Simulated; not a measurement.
# Structure of CsGeI₃

CsGeI₃ in the trigonal space group R3m; a = 8.244 Å and c = 10.185 Å. The picture shows the structure after relaxing cell and atoms with PBEsol.

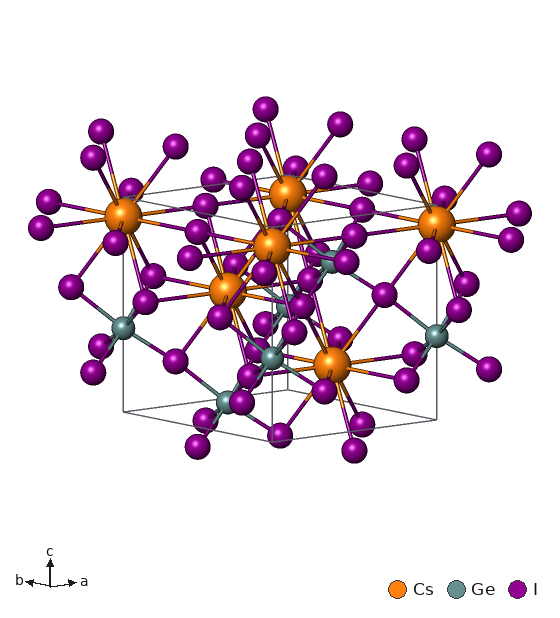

The frame is the conventional cell. Atoms beyond the cell are drawn where they complete the neighbours of those inside.

**By how many I atoms is Cs surrounded, and in which shape?** Twelve I, at the corners of a cuboctahedron, 4.12–4.15 Å away.

**How many I atoms surround each Ge, and how are they arranged?** Six I, at the corners of a distorted octahedron, three at 2.82 Å and three at 3.03 Å.

The run says nothing on whether this crystal structure is the stable one.

Cost of the run (cell relaxation, PBEsol, CsGeI3, 5 atoms, k-mesh 5×5×5, cutoff 420 eV): 5.1 min of wall time on 1 thread of Arm Neoverse V2, shared host.
